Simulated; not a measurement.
Ionisation ladder of uranium, from U LXVII to U LXXXVIII. Each ion is in the ground configuration listed by NIST, and IE = E(next ion) - E(this ion). Method: scalar-relativistic Kohn-Sham, LDA (Slater exchange, VWN5 correlation), spin-polarised, spherical densities, finite nucleus; open shells are filled with parallel spins first (spin-orbit coupling, left out, can overturn this in heavy ions); Fermi nuclear charge, rms radius 5.8571 fm; computed with a radial shooting solver on a logarithmic mesh with Libxc functionals.

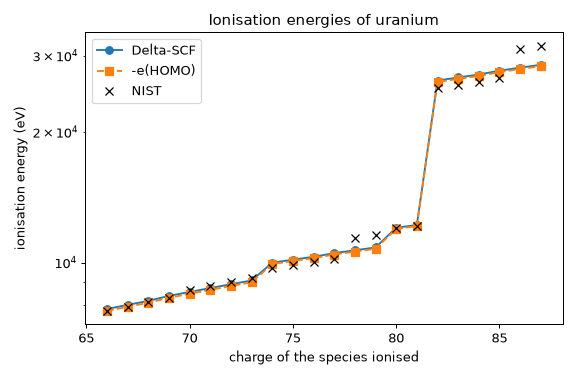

U LXVII: configuration [Ar] 3d8; E (hartree) -23748.6061; IE, Delta-SCF (eV) 7812.6; -e(HOMO) (eV) 7732.3; HOMO 3d down; <r> HOMO (bohr) 0.132; IE, NIST (eV) 7730; kind theory; error (eV) +82.6
U LXVIII: configuration [Ar] 3d7; E (hartree) -23461.4965; IE, Delta-SCF (eV) 7983.7; -e(HOMO) (eV) 7903.0; HOMO 3d down; <r> HOMO (bohr) 0.131; IE, NIST (eV) 7910; kind theory; error (eV) +73.7
U LXIX: configuration [Ar] 3d6; E (hartree) -23168.1017; IE, Delta-SCF (eV) 8155.2; -e(HOMO) (eV) 8074.3; HOMO 3d down; <r> HOMO (bohr) 0.131; IE, NIST (eV) 8090; kind theory; error (eV) +65.2
U LXX: configuration [Ar] 3d5; E (hartree) -22868.4031; IE, Delta-SCF (eV) 8374.6; -e(HOMO) (eV) 8291.0; HOMO 3d up; <r> HOMO (bohr) 0.130; IE, NIST (eV) 8260; kind theory; error (eV) +114.6
U LXXI: configuration [Ar] 3d4; E (hartree) -22560.6407; IE, Delta-SCF (eV) 8552.2; -e(HOMO) (eV) 8468.1; HOMO 3d up; <r> HOMO (bohr) 0.129; IE, NIST (eV) 8650; kind theory; error (eV) -97.8
U LXXII: configuration [Ar] 3d3; E (hartree) -22246.3544; IE, Delta-SCF (eV) 8730.6; -e(HOMO) (eV) 8646.0; HOMO 3d up; <r> HOMO (bohr) 0.128; IE, NIST (eV) 8830; kind theory; error (eV) -99.4
U LXXIII: configuration [Ar] 3d2; E (hartree) -21925.5120; IE, Delta-SCF (eV) 8909.7; -e(HOMO) (eV) 8824.8; HOMO 3d up; <r> HOMO (bohr) 0.127; IE, NIST (eV) 9030; kind theory; error (eV) -120.3
U LXXIV: configuration [Ar] 3d1; E (hartree) -21598.0873; IE, Delta-SCF (eV) 9089.2; -e(HOMO) (eV) 9004.2; HOMO 3d up; <r> HOMO (bohr) 0.127; IE, NIST (eV) 9210; kind theory; error (eV) -120.8
U LXXV: configuration [Ar]; E (hartree) -21264.0636; IE, Delta-SCF (eV) 9991.0; -e(HOMO) (eV) 9918.3; HOMO 3p; <r> HOMO (bohr) 0.141; IE, NIST (eV) 9720; kind theory; error (eV) +271.0
U LXXVI: configuration [Ne] 3s2 3p5; E (hartree) -20896.9009; IE, Delta-SCF (eV) 10150.2; -e(HOMO) (eV) 10077.8; HOMO 3p down; <r> HOMO (bohr) 0.141; IE, NIST (eV) 9870; kind theory; error (eV) +280.2
U LXXVII: configuration [Ne] 3s2 3p4; E (hartree) -20523.8873; IE, Delta-SCF (eV) 10307.0; -e(HOMO) (eV) 10235.8; HOMO 3p down; <r> HOMO (bohr) 0.140; IE, NIST (eV) 10040; kind theory; error (eV) +267.0
U LXXVIII: configuration [Ne] 3s2 3p3; E (hartree) -20145.1105; IE, Delta-SCF (eV) 10509.8; -e(HOMO) (eV) 10434.6; HOMO 3p up; <r> HOMO (bohr) 0.140; IE, NIST (eV) 10200; kind theory; error (eV) +309.8
U LXXIX: configuration [Ne] 3s2 3p2; E (hartree) -19758.8842; IE, Delta-SCF (eV) 10671.9; -e(HOMO) (eV) 10597.0; HOMO 3p up; <r> HOMO (bohr) 0.139; IE, NIST (eV) 11410; kind theory; error (eV) -738.1
U LXXX: configuration [Ne] 3s2 3p1; E (hartree) -19366.6997; IE, Delta-SCF (eV) 10831.5; -e(HOMO) (eV) 10757.8; HOMO 3p up; <r> HOMO (bohr) 0.139; IE, NIST (eV) 11600; kind theory; error (eV) -768.5
U LXXXI: configuration [Ne] 3s2; E (hartree) -18968.6489; IE, Delta-SCF (eV) 12025.0; -e(HOMO) (eV) 11956.6; HOMO 3s; <r> HOMO (bohr) 0.137; IE, NIST (eV) 11990; kind theory; error (eV) +35.0
U LXXXII: configuration [Ne] 3s1; E (hartree) -18526.7374; IE, Delta-SCF (eV) 12202.7; -e(HOMO) (eV) 12133.7; HOMO 3s up; <r> HOMO (bohr) 0.137; IE, NIST (eV) 12160; kind theory; error (eV) +42.7
U LXXXIII: configuration [Ne]; E (hartree) -18078.2973; IE, Delta-SCF (eV) 26288; -e(HOMO) (eV) 26087; HOMO 2p; <r> HOMO (bohr) 0.0524; IE, NIST (eV) 25260; kind theory; error (eV) +1028.2
U LXXXIV: configuration [He] 2s2 2p5; E (hartree) -17112.2247; IE, Delta-SCF (eV) 26718; -e(HOMO) (eV) 26519; HOMO 2p down; <r> HOMO (bohr) 0.0522; IE, NIST (eV) 25680; kind theory; error (eV) +1038.2
U LXXXV: configuration [He] 2s2 2p4; E (hartree) -16130.3473; IE, Delta-SCF (eV) 27140; -e(HOMO) (eV) 26945; HOMO 2p down; <r> HOMO (bohr) 0.0520; IE, NIST (eV) 26150; kind theory; error (eV) +989.9
U LXXXVI: configuration [He] 2s2 2p3; E (hartree) -15132.9741; IE, Delta-SCF (eV) 27708; -e(HOMO) (eV) 27499; HOMO 2p up; <r> HOMO (bohr) 0.0516; IE, NIST (eV) 26590; kind theory; error (eV) +1118.0
U LXXXVII: configuration [He] 2s2 2p2; E (hartree) -14114.7231; IE, Delta-SCF (eV) 28149; -e(HOMO) (eV) 27940; HOMO 2p up; <r> HOMO (bohr) 0.0514; IE, NIST (eV) 31060; kind theory; error (eV) -2911.4
U LXXXVIII: configuration [He] 2s2 2p1; E (hartree) -13080.2823; IE, Delta-SCF (eV) 28580; -e(HOMO) (eV) 28377; HOMO 2p up; <r> HOMO (bohr) 0.0511; IE, NIST (eV) 31640; kind theory; error (eV) -3059.6

Reference values: NIST Atomic Spectra Database (exp. = measured, semi-emp. = semi-empirical, theory = theoretical value adopted there). The ionisation energy per charge of the ion left behind rises most, in proportion, at U LXXXIII ([Ne]), from 148.81 to 316.72 eV. Open shells are spherical and high-spin; term and fine-structure splittings are not resolved. Spin-orbit splitting is averaged out at the scalar-relativistic level.

Cost: 23 timed runs behind this took 0.04 to 0.14 s of wall time each (median 0.11 s), on one thread (processor not recorded).
